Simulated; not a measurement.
# Magnetic order in a calculation of YbClO

YbClO in the trigonal space group R3̄m. Collinear spins, PBEsol+U. Red arrows stand for moments up, blue ones for moments down; the arrows' direction in space is only a way to draw them. Other atoms are drawn small. Thin lines mark a cell that repeats in the calculation.

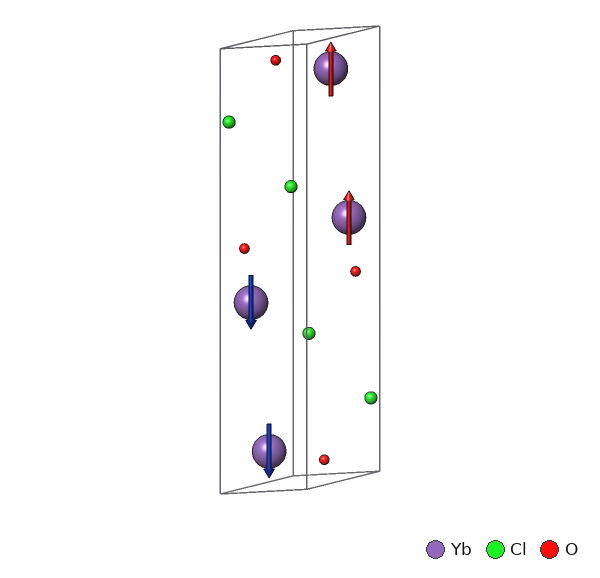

The Yb atoms carry 0.95 μB each, as the program attributes them to the atoms. Counted once each, as many moments point up as down, so the order is antiferromagnetic. Seen from any one Yb atom, all three Yb at 3.71 Å are antiparallel; all six Yb at 3.89 Å are parallel; all three Yb at 5.37 Å are antiparallel. One run doesn't tell whether another order has a lower energy.

Measured cost: 23 s on 8 threads of Arm Neoverse V2, shared host (SCF, PBEsol+U, spin-polarised, YbClO, 12 atoms, k-mesh 5×10×10, cutoff 420 eV).
